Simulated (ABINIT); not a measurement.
Run report: Sn, positron calculation (part 1 of 2)

- system: Sn (Fd-3m, 2 atoms in the cell)
- method: Kohn-Sham DFT of a periodic cell, PBE, JTH PAW PBE v2.0, no spin polarisation (ABINIT 10.8.3)

The structure derives from an entry of the Crystallography Open Database.

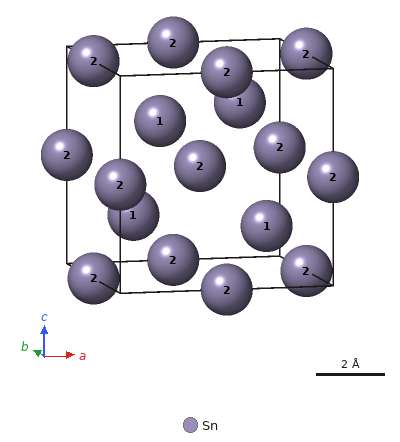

Fig. 1: The structure as given in the input (spheres-only view of the cell 4 times as large as that of the calculation, set on its symmetry axes, seen slightly off an axis; atoms are numbered from 1 in the order of the input).

Input file:
```
# Datasets
ndtset 2

# Pseudopotentials
pp_dirpath "./"
pseudos "Sn.GGA_PBE-JTH.xml"

# Structure
acell 3*1.0
rprim
     0.0000000000     6.1101323590     6.1101323590
     6.1101323590     0.0000000000     6.1101323590
     6.1101323590     6.1101323590     0.0000000000
ntypat 1
znucl 50
natom 2
typat 1 1
xred
            3/4            3/4            3/4
            1/2            1/2            1/2

# Plane-wave basis
ecut 16.0
pawecutdg 32.0

# Exchange and correlation
ixc 11

# SCF cycle
nstep 80

# Output
iomode 3
prteig 0
prtebands 0
prtwf 0

# Dataset 1: electrons
kptopt1 1
ngkpt1 5 5 5
nshiftk1 1
shiftk1 0.0 0.0 0.0
nband1 18
occopt1 6
tsmear1 0.2 eV
tolvrs1 1.0e-10
prtden1 1

# Dataset 2: positron in the electrons' density
positron2 1
ixcpositron2 11
getden2 1
kptopt2 0
nkpt2 1
kpt2 0.0 0.0 0.0
nband2 1
occopt2 2
occ2 1.0
posocc2 1.0
toldfe2 1.0e-9
optforces2 0
optstress2 0
prtden2 0
```

Hardware: 1 thread of Intel Xeon @ 2.70GHz, 189 GiB of memory available, shared host.

Command:
```bash
abinit run.abi > log 2>&1
```

What the program printed:
```
.Version 10.8.3 of ABINIT
 DATASET    1 : space group Fd -3 m (#227); Bravais cF (face-center cubic)
================================================================================
 Values of the parameters that define the memory need for DATASET  1.
     intxc =       0    ionmov =       0      iscf =      17    lmnmax =      18
     lnmax =       6     mgfft =      32  mpssoang =       3    mqgrid =    3001
     natom =       2  nloc_mem =       2    nspden =       1   nspinor =       1
    nsppol =       1      nsym =      48    n1xccc =       1    ntypat =       1
    occopt =       6   xclevel =       2
       mpw =        1403          nfft =       32768          nkpt =          10
 PAW method is used; the additional fine FFT grid is defined by:
   mgfftf=        48    nfftf =    110592
================================================================================
================================================================================

 DATASET    2 : space group Fd -3 m (#227); Bravais cF (face-center cubic)
================================================================================
 Values of the parameters that define the memory need for DATASET  2.
     intxc =       0    ionmov =       0      iscf =      17    lmnmax =      18
     lnmax =       6     mgfft =      32  mpssoang =       3    mqgrid =    3001
     natom =       2  nloc_mem =       2    nspden =       1   nspinor =       1
    nsppol =       1      nsym =      48    n1xccc =       1    ntypat =       1
    occopt =       2   xclevel =       2
       mpw =         706          nfft =       32768          nkpt =           1
 PAW method is used; the additional fine FFT grid is defined by:
   mgfftf=        48    nfftf =    110592
================================================================================
================================================================================

--------------------------------------------------------------------------------
------------- Echo of variables that govern the present computation ------------
--------------------------------------------------------------------------------
 -outvars: echo values of preprocessed input variables --------
            acell      1.0000000000E+00  1.0000000000E+00  1.0000000000E+00 Bohr
              amu      1.18710000E+02
             ecut      1.60000000E+01 Hartree
           getden1          0
           getden2          1
              ixc          11
      ixcpositron1          1
      ixcpositron2         11
           jdtset        1    2
           kptopt1          1
           kptopt2          0
         kptrlatt        5    0    0      0    5    0      0    0    5
          kptrlen1     4.32051602E+01
          kptrlen2     3.00000000E+01
            natom           2
            nband1         18
            nband2          1
           ndtset           2
            ngfft          32      32      32
          ngfftdg          48      48      48
             nkpt1         10
             nkpt2          1
            nstep          80
             nsym          48
           ntypat           1
           occopt1          6
           occopt2          2
        optforces1          2
        optforces2          0
        optstress1          1
        optstress2          0
        pawecutdg      3.20000000E+01 Hartree
         positron1          0
         positron2          1
           prtden1          1
           prtden2          0
        prtebands           0
           prteig           0
            prtwf           0
            rprim      0.0000000000E+00  6.1101323590E+00  6.1101323590E+00
                       6.1101323590E+00  0.0000000000E+00  6.1101323590E+00
                       6.1101323590E+00  6.1101323590E+00  0.0000000000E+00
           shiftk1     0.00000000E+00  0.00000000E+00  0.00000000E+00
           shiftk2     5.00000000E-01  5.00000000E-01  5.00000000E-01
          spgroup         227
           toldfe1     0.00000000E+00 Hartree
           toldfe2     1.00000000E-09 Hartree
           tolvrs1     1.00000000E-10
           tolvrs2     0.00000000E+00
           tsmear1     7.34986444E-03 Hartree
           tsmear2     1.00000000E-02 Hartree
            typat      1  1
           useylm           1
           xangst      4.8500141967E+00  4.8500141967E+00  4.8500141967E+00
                       3.2333427978E+00  3.2333427978E+00  3.2333427978E+00
            xcart      9.1651985385E+00  9.1651985385E+00  9.1651985385E+00
                       6.1101323590E+00  6.1101323590E+00  6.1101323590E+00
             xred      7.5000000000E-01  7.5000000000E-01  7.5000000000E-01
                       5.0000000000E-01  5.0000000000E-01  5.0000000000E-01
            znucl       50.00000

================================================================================

 chkinp: Checking input parameters for consistency, jdtset=   1.

 chkinp: Checking input parameters for consistency, jdtset=   2.

================================================================================
== DATASET  1 ==================================================================

--- !DatasetInfo
iteration_state: {dtset: 1, }
dimensions: {natom: 2, nkpt: 10, mband: 18, nsppol: 1, nspinor: 1, nspden: 1, mpw: 1403, }
cutoff_energies: {ecut:  16.0, pawecutdg:  32.0, }
electrons: {nelect:   2.80000000E+01, charge:   0.00000000E+00, occopt:   6.00000000E+00, tsmear:   7.34986444E-03, }
meta: {optdriver: 0, ionmov: 0, optcell: 0, iscf: 17, paral_kgb: 0, }
...

 Exchange-correlation functional for the present dataset will be:
  GGA: Perdew-Burke-Ernzerhof functional - ixc=11
  J.P.Perdew, K.Burke, M.Ernzerhof, PRL 77, 3865 (1996)

 Real(R)+Recip(G) space primitive vectors, cartesian coordinates (Bohr,Bohr^-1):
 R(1)=  0.0000000  6.1101324  6.1101324  G(1)= -0.0818313  0.0818313  0.0818313
 R(2)=  6.1101324  0.0000000  6.1101324  G(2)=  0.0818313 -0.0818313  0.0818313
 R(3)=  6.1101324  6.1101324  0.0000000  G(3)=  0.0818313  0.0818313 -0.0818313
 Unit cell volume ucvol=  4.5622791E+02 bohr^3
 Angles (23,13,12)=  6.00000000E+01  6.00000000E+01  6.00000000E+01 degrees

 Coarse grid specifications (used for wave-functions):

 getcut: wavevector=  0.0000  0.0000  0.0000  ngfft=  32  32  32
         ecut(hartree)=     16.000   => boxcut(ratio)=   2.05664

 Fine grid specifications (used for densities):

 getcut: wavevector=  0.0000  0.0000  0.0000  ngfft=  48  48  48
         ecut(hartree)=     32.000   => boxcut(ratio)=   2.18140

--- Pseudopotential description ------------------------------------------------
- pspini: atom type   1  psp file is ./Sn.GGA_PBE-JTH.xml
 Pseudopotential format is: paw10
 basis_size (lnmax)=  6 (lmn_size= 18), orbitals=   0   0   1   1   2   2
 Spheres core radius: rc_sph= 2.51086398
 Shapefunction is BESSEL type: shapef(r,l)=aa(1,l)*jl(q(1,l)*r)+aa(2,l)*jl(q(2,l)*r)
 Radius for shape functions =  1.40702157
 Compensation charge density is not taken into account in XC energy/potential

   1.44039359E+03                                ecore*ucvol(ha*bohr**3)
--------------------------------------------------------------------------------

================================================================================

--- !BeginCycle
iteration_state: {dtset: 1, }
solver: {iscf: 17, nstep: 80, nline: 4, wfoptalg: 10, }
tolerances: {tolvrs: 1.00E-10, }
...

     iter   Etot(hartree)      deltaE(h)  residm     nres2
 ETOT  1  -139.35647508840    -1.394E+02 1.119E-01 1.486E+00
 ETOT  2  -139.42033597898    -6.386E-02 1.415E-02 3.621E-01
 ETOT  3  -139.41966704457     6.689E-04 1.971E-03 5.825E-02
 ETOT  4  -139.41956908458     9.796E-05 5.227E-04 5.347E-03
 ETOT  5  -139.41963238495    -6.330E-05 2.614E-04 6.631E-04
 ETOT  6  -139.41965355538    -2.117E-05 6.129E-05 1.722E-05
 ETOT  7  -139.41965420081    -6.454E-07 2.981E-05 7.611E-07
 ETOT  8  -139.41965421185    -1.104E-08 6.719E-06 2.394E-08
 ETOT  9  -139.41965421379    -1.937E-09 3.236E-06 1.112E-09
 ETOT 10  -139.41965421387    -8.845E-11 7.374E-07 5.182E-11

 At SCF step   10       nres2   =  5.18E-11 < tolvrs=  1.00E-10 =>converged.

 Cartesian components of stress tensor (hartree/bohr^3)
  sigma(1 1)= -1.17616017E-04  sigma(3 2)=  0.00000000E+00
  sigma(2 2)= -1.17616017E-04  sigma(3 1)=  0.00000000E+00
  sigma(3 3)= -1.17616017E-04  sigma(2 1)=  0.00000000E+00

--- !ResultsGS
iteration_state: {dtset: 1, }
comment   : Summary of ground state results
lattice_vectors:
- [  0.0000000,   6.1101324,   6.1101324, ]
- [  6.1101324,   0.0000000,   6.1101324, ]
- [  6.1101324,   6.1101324,   0.0000000, ]
lattice_lengths: [   8.64103,    8.64103,    8.64103, ]
lattice_angles: [ 60.000,  60.000,  60.000, ] # degrees, (23, 13, 12)
lattice_volume:   4.5622791E+02
convergence: {deltae: -8.845E-11, res2:  5.182E-11, residm:  7.374E-07, diffor: null, }
etotal    :  -1.39419654E+02
entropy   :   0.00000000E+00
fermie    :   1.65312686E-01
cartesian_stress_tensor: # hartree/bohr^3
- [ -1.17616017E-04,   0.00000000E+00,   0.00000000E+00, ]
- [  0.00000000E+00,  -1.17616017E-04,   0.00000000E+00, ]
- [  0.00000000E+00,   0.00000000E+00,  -1.17616017E-04, ]
pressure_GPa:   3.4604E+00
xred      :
- [  7.5000E-01,   7.5000E-01,   7.5000E-01, Sn]
- [  5.0000E-01,   5.0000E-01,   5.0000E-01, Sn]
cartesian_forces: # hartree/bohr
- [ -8.81370506E-29,   8.81370506E-29,   8.81370506E-29, ]
- [  8.81370506E-29,  -8.81370506E-29,  -8.81370506E-29, ]
force_length_stats: {min:   1.52657850E-28, max:   1.52657850E-28, mean:   1.52657850E-28, }
...

 Integrated electronic density in atomic spheres:
 ------------------------------------------------
 Atom  Sphere_radius  Integrated_density
    1        2.51086         12.00423069
    2        2.51086         12.00423069

================================================================================

 ----iterations are completed or convergence reached----

 Mean square residual over all n,k,spin=   61.886E-10; max=  73.743E-08
 reduced coordinates (array xred) for    2 atoms
       0.750000000000      0.750000000000      0.750000000000
       0.500000000000      0.500000000000      0.500000000000
 rms dE/dt=  8.7941E-28; max dE/dt=  1.0771E-27; dE/dt below (all hartree)
    1      -0.000000000000      0.000000000000      0.000000000000
    2       0.000000000000      0.000000000000      0.000000000000

 cartesian coordinates (angstrom) at end:
    1      4.85001419668538     4.85001419668538     4.85001419668538
    2      3.23334279779025     3.23334279779025     3.23334279779025
```
